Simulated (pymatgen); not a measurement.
# Diffraction lines of RhSi

RhSi is orthorhombic, space group Pnma (No. 62). This is a computed pattern, not a measured one: kinematic X-ray intensities for Ag Kα radiation (0.5609 Å) from 0° to 20°, with B factors of 0.9 to 1.7 Å² and neutral spherical atoms. Lines under 0.5 % of the strongest are left out.

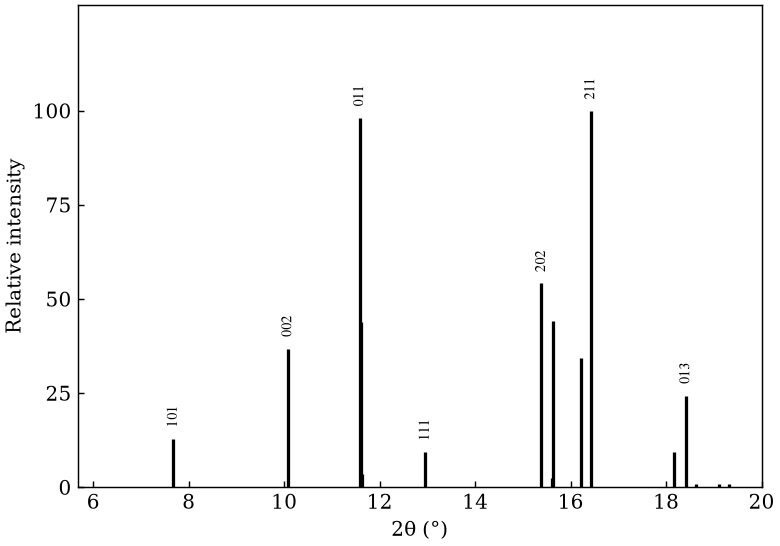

**Which spacing of lattice planes gives the strongest line?** d = λ / (2 sin θ) = 0.5609 / (2 × sin 8.210°) = 1.964 Å; the planes are (211).

**Where would the line at 10.07° stand with Mo Kα radiation (0.71073 Å)?** The spacing stays at 3.194 Å, so sin θ = 0.71073 / (2 × 3.194) = 0.1113 and 2θ = 12.8°.

Measured cost: 1.4 s on 1 thread of Arm Neoverse V2, shared host (pymatgen, X-ray powder pattern, SiRh).
